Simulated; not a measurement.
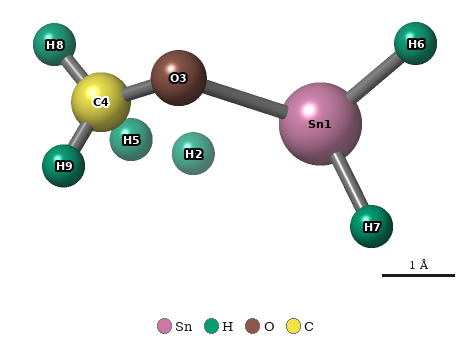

**Figure 1.** The input geometry (ball-and-stick view, seen at a tilt; atoms are numbered from 1 in the order of the input). Sticks mark near contacts.

Geometry relaxation, with input and output: CH6OSn

System: CH6OSn.
Method: RKS PBE0-D4/def2-SVP.

The input holds or restrains some coordinates. Forces given for the steps count only the free coordinates. Figures and captions count atoms from 1; the log counts them from 0 in places.

**Input file**
```yaml
crystal:
  periodic: [false, false, false]
  atoms:
    - {symbol: Sn, position_ang: [-1.285600, 0.987500, 0.252800]}
    - {symbol: H, position_ang: [-0.597700, -0.424500, -1.417500]}
    - {symbol: O, position_ang: [0.518500, -0.252500, 0.874200]}
    - {symbol: C, position_ang: [1.123500, -0.941900, -0.009800]}
    - {symbol: H, position_ang: [0.264700, -0.880400, -1.149000]}
    - {symbol: H, position_ang: [-2.343300, 1.298500, 1.708500]}
    - {symbol: H, position_ang: [-0.845800, 2.756900, 0.081900]}
    - {symbol: H, position_ang: [1.145400, -2.027400, 0.129700]}
    - {symbol: H, position_ang: [2.020300, -0.516100, -0.470800]}
basis:
  gaussian: {orbitals: def2-SVP}
hamiltonian: {xc: pbe0, dispersion: d4}
relax: {f_tol: 0.04, max_steps: 150, escape_saddle: false, constraints: [{distance: [1, 4]}, {distance: [0, 3]}, {distance: [0, 1]}, {distance: [3, 4]}]}
```

Command:
```bash
dft run in.yaml --threads 4 --pin off --events-out ev --progress --plain --max-ram 9574MiB
```

**Output**
```
Functional definition: PBE0
  name "PBE0"
  cite "Adamo & Barone, J. Chem. Phys. 110, 6158 (1999) doi:10.1063/1.478522"
  cite "Perdew, Burke & Ernzerhof, Phys. Rev. Lett. 77, 3865 (1996) doi:10.1103/PhysRevLett.77.3865"
  parent pbe
  parameter a = 0.25
  parameter kappa = 0.804
  parameter beta = 0.06672455060314922
  exchange = (1 - a)*pbe_x(kappa = kappa, mu = beta*pi^2/3) + a*exact_x
  correlation = pbe_c(beta = beta)
1006 factors; integrals over basis functions are off by at most 4.2e-4 eV
mean field evaluation 1: about -8997.6954 eV, gradient 4.9e1 eV
mean field evaluation 2: about -8934.2119 eV, gradient 1.5e2 eV
mean field evaluation 4: about -9003.5656 eV, gradient 1.4e1 eV
mean field evaluation 8: about -9004.0582 eV, gradient 5.0e-1 eV
mean field evaluation 16: about -9004.0590 eV, gradient 8.8e-5 eV
mean field -9004.05902253 eV, -330.8930659077 hartree, gradient 8.8e-5 eV, S^2 0.000000; 0 other end points of the search recorded, 0 dependent functions left out
the calculation of the forces begins
reference -9004.05905173 eV, -330.8930669805 hartree; 21, 21 occupied and 63, 63 virtual orbitals, 1006 factors
relax step   1: F+E_penalty+E_count = -9004.20830360 eV  Δ(F+E_penalty+E_count) = +0.000e0 eV  max|allowed force component| = 1.245e0 eV/Å  Δτ_max = 0.0000 Å  (27 SCF iters, accepted)
  distance H 1 - H 4 held at 1.011766 Å   reaction = +6.8423e-1 eV/Å
  distance Sn 0 - C 3 held at 3.097629 Å   reaction = +2.6521e-1 eV/Å
  distance Sn 0 - H 1 held at 2.292783 Å   reaction = +2.7045e-1 eV/Å
  distance C 3 - H 4 held at 1.427969 Å   reaction = +2.2738e-1 eV/Å
these checks for a lower state are left out or cut short: starts, cluster_reference, orbital_swaps, neighbouring_geometries, increment
1006 factors; integrals over basis functions are off by at most 3.8e-4 eV
mean field -9004.24794203 eV, -330.9000085712 hartree, gradient 1.3e-5 eV, S^2 0.000000; 0 other end points of the search recorded, 0 dependent functions left out
the calculation of the forces begins
reference -9004.24797109 eV, -330.9000096392 hartree; 21, 21 occupied and 63, 63 virtual orbitals, 1006 factors
relax step   2: F+E_penalty+E_count = -9004.39861130 eV  Δ(F+E_penalty+E_count) = -1.903e-1 eV  max|allowed force component| = 6.124e-1 eV/Å  Δτ_max = 0.1947 Å  (31 SCF iters, accepted)
  distance H 1 - H 4 held at 1.011766 Å   reaction = +6.3012e-1 eV/Å
  distance Sn 0 - C 3 held at 3.097629 Å   reaction = +1.0617e0 eV/Å
  distance Sn 0 - H 1 held at 2.292783 Å   reaction = +1.1244e0 eV/Å
  distance C 3 - H 4 held at 1.427969 Å   reaction = +3.7954e-1 eV/Å
these checks for a lower state are left out or cut short: starts, cluster_reference, orbital_swaps, neighbouring_geometries, increment
1006 factors; integrals over basis functions are off by at most 3.9e-4 eV
mean field -9004.29303614 eV, -330.9016657493 hartree, gradient 7.8e-6 eV, S^2 0.000000; 0 other end points of the search recorded, 0 dependent functions left out
the calculation of the forces begins
reference -9004.29306546 eV, -330.9016668267 hartree; 21, 21 occupied and 63, 63 virtual orbitals, 1006 factors
relax step   3: F+E_penalty+E_count = -9004.44351675 eV  Δ(F+E_penalty+E_count) = -4.491e-2 eV  max|allowed force component| = 1.641e-1 eV/Å  Δτ_max = 0.0624 Å  (31 SCF iters, accepted)
  distance H 1 - H 4 held at 1.011766 Å   reaction = +4.5845e-1 eV/Å
  distance Sn 0 - C 3 held at 3.097629 Å   reaction = +1.1500e0 eV/Å
  distance Sn 0 - H 1 held at 2.292783 Å   reaction = +7.5717e-1 eV/Å
  distance C 3 - H 4 held at 1.427969 Å   reaction = +2.2756e-1 eV/Å
these checks for a lower state are left out or cut short: starts, cluster_reference, orbital_swaps, neighbouring_geometries, increment
1006 factors; integrals over basis functions are off by at most 3.9e-4 eV
mean field evaluation 32: about -9004.2617 eV, gradient 2.4e0 eV
mean field -9004.30202995 eV, -330.9019962657 hartree, gradient 7.6e-6 eV, S^2 0.000000; 0 other end points of the search recorded, 0 dependent functions left out
the calculation of the forces begins
reference -9004.30205938 eV, -330.9019973471 hartree; 21, 21 occupied and 63, 63 virtual orbitals, 1006 factors
relax step   4: F+E_penalty+E_count = -9004.45239461 eV  Δ(F+E_penalty+E_count) = -8.878e-3 eV  max|allowed force component| = 8.056e-2 eV/Å  Δτ_max = 0.0671 Å  (30 SCF iters, accepted)
  distance H 1 - H 4 held at 1.011766 Å   reaction = +3.6939e-1 eV/Å
  distance Sn 0 - C 3 held at 3.097629 Å   reaction = +1.2141e0 eV/Å
  distance Sn 0 - H 1 held at 2.292783 Å   reaction = +5.8815e-1 eV/Å
  distance C 3 - H 4 held at 1.427969 Å   reaction = +2.0321e-1 eV/Å
these checks for a lower state are left out or cut short: starts, cluster_reference, orbital_swaps, neighbouring_geometries, increment
1006 factors; integrals over basis functions are off by at most 4.0e-4 eV
mean field -9004.31005810 eV, -330.9022912946 hartree, gradient 1.8e-5 eV, S^2 0.000000; 0 other end points of the search recorded, 0 dependent functions left out
the calculation of the forces begins
reference -9004.31008760 eV, -330.9022923786 hartree; 21, 21 occupied and 63, 63 virtual orbitals, 1006 factors
relax step   5: F+E_penalty+E_count = -9004.46040897 eV  Δ(F+E_penalty+E_count) = -8.014e-3 eV  max|allowed force component| = 7.785e-2 eV/Å  Δτ_max = 0.1118 Å  (28 SCF iters, accepted)
  distance H 1 - H 4 held at 1.011766 Å   reaction = +3.5843e-1 eV/Å
  distance Sn 0 - C 3 held at 3.097629 Å   reaction = +1.2217e0 eV/Å
  distance Sn 0 - H 1 held at 2.292783 Å   reaction = +6.4396e-1 eV/Å
  distance C 3 - H 4 held at 1.427969 Å   reaction = +2.6133e-1 eV/Å
these checks for a lower state are left out or cut short: starts, cluster_reference, orbital_swaps, neighbouring_geometries, increment
1006 factors; integrals over basis functions are off by at most 4.0e-4 eV
mean field -9004.31125123 eV, -330.9023351415 hartree, gradient 7.6e-6 eV, S^2 0.000000; 0 other end points of the search recorded, 0 dependent functions left out
the calculation of the forces begins
reference -9004.31128067 eV, -330.9023362231 hartree; 21, 21 occupied and 63, 63 virtual orbitals, 1006 factors
relax step   6: F+E_penalty+E_count = -9004.46142905 eV  Δ(F+E_penalty+E_count) = -1.020e-3 eV  max|allowed force component| = 4.176e-2 eV/Å  Δτ_max = 0.0509 Å  (30 SCF iters, accepted)
  distance H 1 - H 4 held at 1.011766 Å   reaction = +3.3550e-1 eV/Å
  distance Sn 0 - C 3 held at 3.097629 Å   reaction = +1.1480e0 eV/Å
  distance Sn 0 - H 1 held at 2.292783 Å   reaction = +7.1152e-1 eV/Å
  distance C 3 - H 4 held at 1.427969 Å   reaction = +3.1141e-1 eV/Å
these checks for a lower state are left out or cut short: starts, cluster_reference, orbital_swaps, neighbouring_geometries, increment
1006 factors; integrals over basis functions are off by at most 4.0e-4 eV
mean field -9004.31218675 eV, -330.9023695210 hartree, gradient 7.1e-6 eV, S^2 0.000000; 0 other end points of the search recorded, 0 dependent functions left out
the calculation of the forces begins
reference -9004.31221611 eV, -330.9023706002 hartree; 21, 21 occupied and 63, 63 virtual orbitals, 1006 factors
relax step   7: F+E_penalty+E_count = -9004.46244940 eV  Δ(F+E_penalty+E_count) = -1.020e-3 eV  max|allowed force component| = 1.770e-2 eV/Å  Δτ_max = 0.0306 Å  (32 SCF iters, accepted)
  distance H 1 - H 4 held at 1.011766 Å   reaction = +3.3235e-1 eV/Å
  distance Sn 0 - C 3 held at 3.097629 Å   reaction = +1.2038e0 eV/Å
  distance Sn 0 - H 1 held at 2.292783 Å   reaction = +6.6687e-1 eV/Å
  distance C 3 - H 4 held at 1.427969 Å   reaction = +2.6795e-1 eV/Å
1006 factors; integrals over basis functions are off by at most 4.0e-4 eV
mean field evaluation 64: about -9003.0847 eV, gradient 2.3e1 eV
```

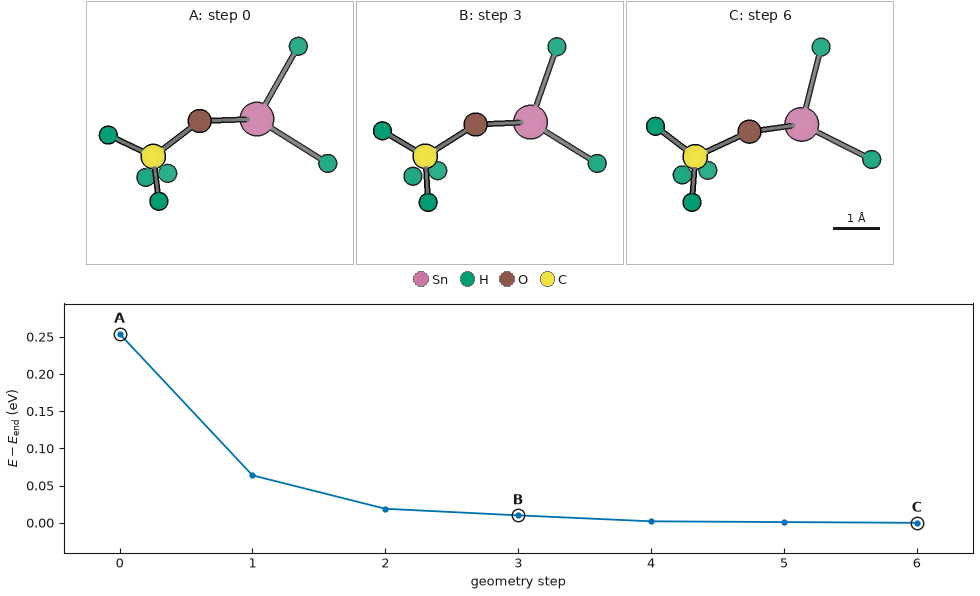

**Figure 2.** Frames of the restrained relaxation (ball-and-stick view, seen at a tilt) above the curves, on which the letters mark them (the first geometry is step 0 here and step 1 in the log).

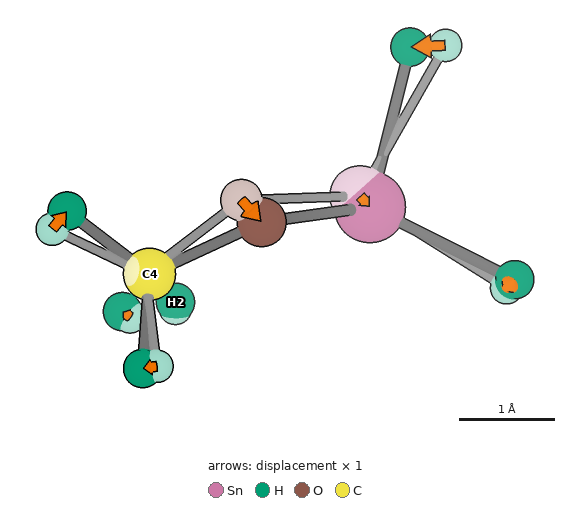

**Figure 3.** Start (faint) and end (solid) with the displacements as orange arrows, at true length (ball-and-stick view, seen at a tilt). The two geometries are laid on each other by the best rigid fit. After 6 geometry steps the energy has fallen by 0.254 eV. The largest force component goes from 1.2 to 0.018 eV/Å. The largest move after the best rigid fit is that of H6, 0.38 Å. By element the largest moves are H 0.38 Å, O 0.32 Å, Sn 0.16 Å, C 0.05 Å. Among the contacts that change: Sn1–O3 2.276 → 2.157 Å, Sn1–H6 1.826 → 1.740 Å, O3–C4 1.274 → 1.306 Å, C4–H8 1.095 → 1.106 Å. Among the angles that change: H6–Sn1–H7 92.8° → 103.1°, Sn1–O3–C4 118.8° → 125.1°, O3–Sn1–H7 111.2° → 105.1°. (Atoms are counted from 1 in the order of the input.)

```
mean field -9004.31218675 eV, -330.9023695210 hartree, gradient 7.1e-6 eV, S^2 0.000000; 1 other end points of the search recorded, 0 dependent functions left out
the calculation of the forces begins
reference -9004.31221611 eV, -330.9023706002 hartree; 21, 21 occupied and 63, 63 virtual orbitals, 1006 factors
Total energy: -9004.46247876 eV, -330.9078926506 hartree
Atom 0 at    -1.241256     1.123568     0.196784 Å, force     1.087904    -1.241146    -0.533417 eV/Å
Atom 1 at    -0.619215    -0.448763    -1.351665 Å, force     0.097816     0.286179     0.521320 eV/Å
Atom 2 at     0.545414     0.031659     0.714076 Å, force     0.004657    -0.013457    -0.017699 eV/Å
Atom 3 at     1.097610    -0.895754    -0.020814 Å, force    -1.069962     0.776485    -0.115940 eV/Å
Atom 4 at     0.220606    -0.973810    -1.145032 Å, force    -0.108717     0.191242     0.154424 eV/Å
Atom 5 at    -2.280758     0.952068     1.581654 Å, force    -0.013633    -0.008658     0.006137 eV/Å
Atom 6 at    -0.781608     2.801332     0.255550 Å, force     0.005592     0.012790    -0.006000 eV/Å
Atom 7 at     1.026254    -1.943905     0.326042 Å, force    -0.005065    -0.001227    -0.000173 eV/Å
Atom 8 at     2.032952    -0.646297    -0.556595 Å, force     0.001408    -0.002209    -0.008653 eV/Å
Dipole moment:    -0.075389    -0.086916    -0.221358 e Å
```

**Trajectory as extended XYZ (Å, eV, eV/Å), 7 frames, from step=1 to step=7**
```
9
Properties=species:S:1:pos:R:3:forces:R:3 step=1 energy=-9004.20830
Sn   -1.2856    0.9875    0.2528    0.6763   0.1296   0.2293
H    -0.5977   -0.4245   -1.4175    0.5122   0.0480   0.9010
O     0.5185   -0.2525    0.8742   -1.2455   1.0908   0.4619
C     1.1235   -0.9419   -0.0098   -0.4174   0.1387  -0.3042
H     0.2647   -0.8804   -1.1490   -0.3714   0.1478  -0.2644
H    -2.3433    1.2985    1.7085    0.4530  -0.4213  -0.5564
H    -0.8458    2.7569    0.0819    0.0333  -0.7876  -0.0031
H     1.1454   -2.0274    0.1297    0.0213  -0.4895  -0.0507
H     2.0203   -0.5161   -0.4708    0.3381   0.1434  -0.4135
9
Properties=species:S:1:pos:R:3:forces:R:3 step=2 energy=-9004.39861
Sn   -1.2826    1.0800    0.2709    1.1130  -1.9463  -0.9700
H    -0.5881   -0.4179   -1.3200    0.1202   0.2406   0.4226
O     0.4256   -0.1634    0.8339   -0.3086   0.3838   0.2812
C     1.0830   -0.9014    0.0005   -0.8054   0.4664  -0.4441
H     0.2822   -0.9149   -1.1817   -0.4009   0.2613   0.2002
H    -2.2785    1.1205    1.6635   -0.1298   0.0240   0.2945
H    -0.7236    2.6683    0.0573    0.2233   0.6124   0.0828
H     1.1070   -1.9930    0.1730    0.0899  -0.0034   0.1149
H     1.9751   -0.4781   -0.4973    0.0983  -0.0387   0.0179
9
Properties=species:S:1:pos:R:3:forces:R:3 step=3 energy=-9004.44352
Sn   -1.2936    1.0703    0.2361    1.2335  -1.3051  -0.6314
H    -0.5993   -0.4237   -1.3585    0.1401   0.2045   0.5177
O     0.4301   -0.1304    0.8126   -0.1641   0.1313   0.0136
C     1.0824   -0.9024   -0.0049   -0.8985   0.6476  -0.1683
H     0.2591   -0.9254   -1.1714   -0.2939   0.1887   0.1350
H    -2.2755    1.0976    1.6634   -0.0468  -0.0182   0.0603
H    -0.7085    2.6999    0.1090    0.0162   0.1138   0.0498
H     1.1238   -1.9850    0.2248   -0.0110   0.0468   0.0167
H     1.9815   -0.5008   -0.5111    0.0246  -0.0094   0.0068
9
Properties=species:S:1:pos:R:3:forces:R:3 step=4 energy=-9004.45240
Sn   -1.2805    1.0838    0.2121    1.1659  -1.1099  -0.4738
H    -0.6127   -0.4442   -1.3615    0.1482   0.2394   0.4971
O     0.4359   -0.0997    0.7865    0.0635  -0.0051  -0.0228
C     1.0871   -0.9011   -0.0111   -1.0616   0.7375  -0.0703
H     0.2415   -0.9479   -1.1608   -0.2146   0.1668   0.1030
H    -2.2769    1.0674    1.6405   -0.0075  -0.0343  -0.0366
H    -0.7105    2.7380    0.1642   -0.0358  -0.0672  -0.0041
H     1.1238   -1.9764    0.2547   -0.0270   0.0806  -0.0072
H     1.9923   -0.5199   -0.5245   -0.0311  -0.0079   0.0145
9
Properties=species:S:1:pos:R:3:forces:R:3 step=5 energy=-9004.46041
Sn   -1.2551    1.1105    0.2031    1.1163  -1.2197  -0.5097
H    -0.6164   -0.4450   -1.3556    0.1123   0.2553   0.5250
O     0.5026   -0.0195    0.7462   -0.0303   0.0448   0.0328
C     1.0937   -0.8972   -0.0155   -1.0414   0.8351  -0.1795
H     0.2233   -0.9688   -1.1453   -0.1403   0.1955   0.1127
H    -2.2864    0.9877    1.6015    0.0037   0.0083  -0.0198
H    -0.7409    2.7761    0.2172   -0.0249  -0.0044   0.0101
H     1.0664   -1.9547    0.2993    0.0094  -0.0779   0.0228
H     2.0127   -0.5890   -0.5509   -0.0048  -0.0371   0.0056
9
Properties=species:S:1:pos:R:3:forces:R:3 step=6 energy=-9004.46143
Sn   -1.2390    1.1198    0.2094    1.0549  -1.2396  -0.5976
H    -0.6146   -0.4399   -1.3508    0.0736   0.2877   0.5353
O     0.5349    0.0080    0.7304    0.0218   0.0310   0.0037
C     1.0987   -0.8996   -0.0203   -1.0868   0.6928  -0.1436
H     0.2217   -0.9708   -1.1450   -0.0877   0.1882   0.1697
H    -2.2932    0.9710    1.5868    0.0165  -0.0096   0.0080
H    -0.7815    2.8005    0.2357    0.0181  -0.0083   0.0161
H     1.0459   -1.9531    0.3147   -0.0179   0.0160  -0.0014
H     2.0270   -0.6357   -0.5611    0.0075   0.0418   0.0096
9
Properties=species:S:1:pos:R:3:forces:R:3 step=7 energy=-9004.46245
Sn   -1.2413    1.1236    0.1968    1.0879  -1.2411  -0.5334
H    -0.6192   -0.4488   -1.3517    0.0978   0.2862   0.5213
O     0.5454    0.0317    0.7141    0.0047  -0.0135  -0.0177
C     1.0976   -0.8958   -0.0208   -1.0700   0.7765  -0.1159
H     0.2206   -0.9738   -1.1450   -0.1087   0.1912   0.1544
H    -2.2808    0.9521    1.5817   -0.0136  -0.0087   0.0061
H    -0.7816    2.8013    0.2555    0.0056   0.0128  -0.0060
H     1.0263   -1.9439    0.3260   -0.0051  -0.0012  -0.0002
H     2.0330   -0.6463   -0.5566    0.0014  -0.0022  -0.0087
```

**Results in brief**

| quantity | value |
| --- | --- |
| outcome | converged under the restraints of the input |
| total energy | −9004.4625 eV |
| mean-field energy | −9004.3122 eV |
| dispersion energy | −0.1503 eV |
| SCF solution under orbital rotations | stable |
| largest force (length of the vector) at the end, held atoms and coordinates included | 1.735 eV/Å |
| dipole moment | 1.20 D |
| hardware | 4 threads of Arm Neoverse N1, 23 GiB of memory available, shared host |
| wall time | 16 s (CPU time 53 s) |
| peak memory | 0.17 GiB |
